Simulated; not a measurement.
# Single-point calculation, with input and output: ZnS

- system: ZnS (P1, 2 atoms in the cell)
- method: DFT r2SCAN, scalar-relativistic, plane waves, PAW, no spin polarisation

The structure derives from an entry of the Crystallography Open Database. It belongs to a series of runs on one base structure; here: all atoms moved at random, sigma 0.25 A a component, cell strained at random, sigma 0.1. Figures and captions count atoms from 1; the log counts them from 0 in places.

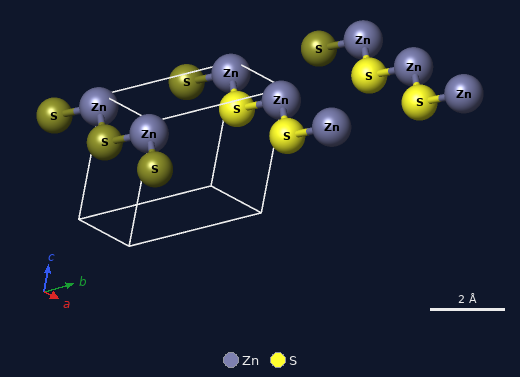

**Figure 1.** The input geometry (ball-and-stick view of the cell of the calculation, set on other vectors, repeated 2 × 2 × 1, seen slightly off an axis; neighbours outside the cell are drawn fainter). Near neighbours in the crystal (not all of them lie inside the picture): Zn has 2 S at 1.83 to 1.99 Å; S has 2 Zn at 1.83 to 1.99 Å.

The input
```yaml
crystal:
  lattice:
    - [0.2747182834, 3.0771118139, 3.038195069]
    - [3.0828918952, 0.3949793756, 2.9179339768]
    - [2.9962832497, 2.8702420762, 0.481588021]
  atoms:
    - { symbol: Zn, position: [-0.0430632294, 0.07397212, 0.0379869426] }
    - { symbol: S, position: [0.7930632294, 0.67602788, 0.7120130574] }
basis:
  ecutwfc: 500
kpoints:
  mp_grid: { grid: [8, 8, 8] }
hamiltonian:
  xc: r2scan
scf:
  occupations: { method: gaussian, width: 0.05 }
output:
  forces: true
  stress: true
  eigenvalues: true
```

Run on 1 thread of Intel Xeon (Granite Rapids), 192 GiB of memory available, shared host.

Command:
```bash
dft run input.yaml --threads 1 --pin off --max-ram 2560MiB --backend cpu --events-out ev --progress --plain --runs-dir out
```

Output
```
Engine: dft, x86_64-unknown-linux-gnu
Pseudopotentials: kind: paw
Pseudopotential: Zn, paw, valence charge 12, recommended cutoff 500 eV (meta_gga), Zn.paw
Pseudopotential: S, paw, valence charge 6, recommended cutoff 500 eV (meta_gga), S.paw
Functional definition: r2SCAN
  parameter k0 = 0.174
  parameter k1 = 0.065
  parameter a1 = 4.9479
  exchange = r2scan_x(k0 = k0, k1 = k1, a1 = a1)
  correlation = r2scan_c
Crystal: 2 atoms, lattice volume = 43.374 Å³
Basis set: ecut = 500 eV, 1093 PW (Γ), exchange–correlation on 128×128×128 points (64 copies of the dense FFT grid, shifted against one another)
Bands: 13, of which v1, the nominal top of the filled ones, is band 9 counted from 1 (8 counted from 0)
Symmetry: 1 space group operations
Space group: P1 (ITA 1), of the structure as read, at distance tolerance 3.5e-5 Å
k-points: 260 of 512 (time reversal used)
Non-local potential: Zn, projectors of the file, l = 0: 2, l = 1: 2, l = 2: 3, l = 3: 1
Non-local potential: S, projectors of the file, l = 0: 2, l = 1: 2, l = 2: 2
PAW form: soft (Blöchl's): semilocal exchange-correlation on the pseudo side does not see the compensation charge
PAW frozen core: Zn, regenerated for the run's functional (the file was generated under x = pbe(κ = 0.804, μ = 0.2195149727645171), c = pbe(β = 0.06672455060314922))
PAW frozen core: S, regenerated for the run's functional (the file was generated under x = pbe(κ = 0.804, μ = 0.2195149727645171), c = pbe(β = 0.06672455060314922))
PAW one-centre angular grid: Zn, 590 points (default); XC on 261 of its mesh's 2673 points in the sphere
PAW one-centre angular grid: S, 302 points (default); XC on 160 Gauss nodes
Initial density: superposition of atomic densities (neutral atoms: chi_scale 0, normalization atom), corrected by the library's trained network
Initial wavefunctions: pseudopotential atomic-orbital guess
Functional: x = r2scan, c = r2scan; τ floored in thin density (d = 2e-4 eV/Å³)
SCF iter   1: F=—  HF=-4231.091614 eV  |F-HF|=—  |Δ(HF+E_count)|=         —  Δρ=1.33e-2  dr2=4.18e-2  dr2_τ=2.57e-2  ethr=1.77e-3  ⟨swp⟩=5.9  Hψ=23625  notcnv=0
preconditioner: auto → none  [insulator: Δε(μ)=3.015 eV  Ē_g=13.675 eV  σ=0.050 eV  W_gap=1.00  n_scr=14 (ndim 8)  ℏωp=23.9 eV  f_vac=0.091  D(μ)=0.00/eV (n_scr^D=0)  ε∞_Penn≈4.1]
SCF iter   2: F=—  HF=-4231.100155 eV  |F-HF|=—  |Δ(HF+E_count)|=   8.54e-3  Δρ=4.89e-3  dr2=8.79e-3  dr2_τ=3.92e-4  ethr=2.32e-4  ⟨swp⟩=2.7  Hψ=8908  notcnv=0
SCF iter   3: F=—  HF=-4231.095058 eV  |F-HF|=—  |Δ(HF+E_count)|=   5.10e-3  Δρ=2.55e-3  dr2=1.12e-3  dr2_τ=1.57e-5  ethr=4.88e-5  ⟨swp⟩=2.0  Hψ=6500  notcnv=0
SCF iter   4: F=—  HF=-4231.095256 eV  |F-HF|=—  |Δ(HF+E_count)|=   1.98e-4  Δρ=3.74e-4  dr2=6.96e-5  dr2_τ=6.48e-6  ethr=6.22e-6  ⟨swp⟩=2.0  Hψ=7497  notcnv=0
SCF iter   5: F=—  HF=-4231.095244 eV  |F-HF|=—  |Δ(HF+E_count)|=   1.21e-5  Δρ=6.50e-5  dr2=1.33e-6  dr2_τ=1.04e-7  ethr=3.87e-7  ⟨swp⟩=2.0  Hψ=5186  notcnv=0
SCF iter   6: F=-4231.095244 eV  HF=-4231.095244 eV  |F-HF|=1.95e-8  |Δ(HF+E_count)|=   6.30e-8  Δρ=1.48e-5  dr2=9.23e-8  dr2_τ=1.23e-8  ethr=5.56e-10  ⟨swp⟩=3.1  Hψ=15057  notcnv=0
SCF 1 converged in 6 iterations: F = -4231.095244 eV  dr2 = 9.23e-8
  greatest PAW one-centre occupation: 0.986 electrons in one spin orbital (limit 2), on the Zn atom at site 0 (counted from 0), in its partial waves of l = 2
SCF converged after 6 iterations
Free energy (F): -4231.095244 eV
Harris-Foulkes:  -4231.095244 eV  (|F-HF|=1.95e-8)
Internal energy: -4231.095244 eV  (E = F + TS)
E sigma→0 (E₀):  -4231.095244 eV
Fermi energy:    5.999424 eV
--- Per-component energies (eV) ---
  E_band       = -34.022058
  E_kinetic    = 243.419971
  E_local      = -2265.745653  (includes V_loc(G=0)·N_el)
  E_nonlocal   = 643.924502
  E_hartree    = 948.313919
  E_xc         = -218.868248
  E_vxc        = -152.744080  (∫ρ·V_xc dr)
  E_paw        = -2455.112415  (= ΣΔE_a)
  E_vpaw       = -407.331899  (= ΣTr[D̂ρ^β])
  E_aug_tail   = -0.000048  (compensation charges beyond the density's cutoff)
  E_vtau       = 7.831034  (kinetic-family band-sum trace: ∫τ·v_τ [+ j·A + Jᵃ·Aᵃ] dr)
  E_ewald      = -1126.734887
  E_core_change = -0.292385  (= ΣΔE_core)
  E_smearing   = -0.000000  (= −TS)
  E_closure    = 0.000000  (closes the sum)
  Σ components = -4231.095244   (vs F -4231.095244, Δ=0.00e0)
--- Forces (eV/Å), atoms counted from 1 ---
  atom   1  Zn    -5.24877316     3.71969504    -2.65466328
  atom   2  S      5.24869902    -3.71967585     2.65464140
  max |Σ_I F_I| component: 7.41e-5 eV/Å
--- Stress (GPa, compression-positive) ---
       11.827444      -9.992795       8.729152
       -9.992785      35.248890     -37.850990
        8.729144     -37.850991      33.636848
  P = ⅓ Tr σ = 26.9044 GPa (269.044 kbar)
--- Band table (eV; the first three rows and the last of 260) ---
  k-point 0: bands = ["-10.0098", "-3.6587", "-3.1040", "-2.6796", "-2.4718", "-2.3196", "3.1076", "3.6422", "4.4802", "7.5187", "10.8549", "11.4497", "13.8727"]
  k-point 1: bands = ["-9.8523", "-3.7248", "-2.9991", "-2.7266", "-2.4504", "-2.3187", "2.8165", "3.1916", "4.1147", "8.0172", "10.9553", "11.9020", "13.4128"]
  k-point 2: bands = ["-9.4343", "-3.8270", "-2.8832", "-2.7271", "-2.4092", "-2.3045", "1.1611", "3.2360", "3.6971", "8.2929", "10.7378", "12.2962", "13.9742"]
  k-point 259: bands = ["-9.7677", "-3.6376", "-3.0506", "-2.6410", "-2.4076", "-2.2143", "0.5028", "3.4779", "4.3875", "8.8000", "11.0596", "12.5844", "14.0825"]
```

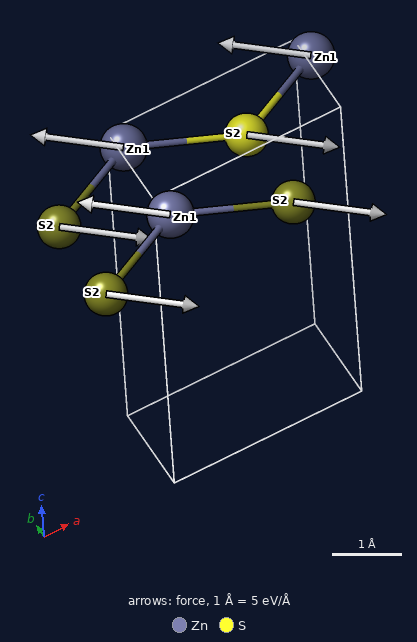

**Figure 2.** Forces on the atoms as white arrows (ball-and-stick view of the cell of the calculation, set on other vectors, seen slightly off an axis; neighbours outside the cell are drawn fainter; atoms are numbered from 1 in the order of the input). The largest act on Zn1 (6.96 eV/Å); S2 (6.96 eV/Å). The geometry is not a stationary point of this energy.

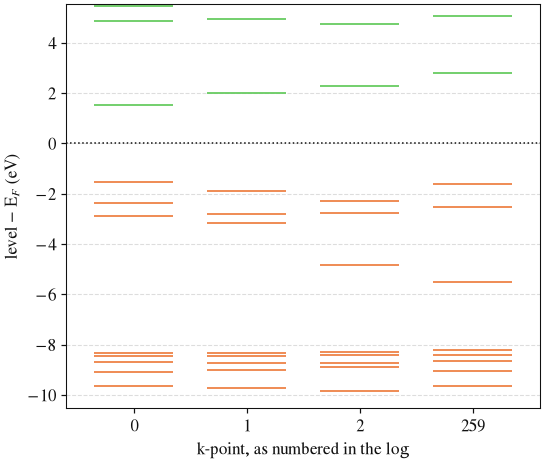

**Figure 3.** Kohn–Sham levels near the Fermi level (dotted) at the few k-points that the log prints; levels within 0.02 eV of each other stand side by side. Among these points the highest filled and lowest empty levels are 3.04 eV apart, which is the gap on the mesh.

Key numbers

- outcome: converged
- space group (tolerance 0.01 Å): P1 (1)
- electrons treated: 18
- free energy: −4231.0952 eV
- Fermi energy: 5.999 eV
- gap on the k-point mesh: 3.04 eV
- pressure: 26.90 GPa
- largest force (length of the vector): 6.959 eV/Å
- wall time: 14 s
- peak memory: 0.67 GiB
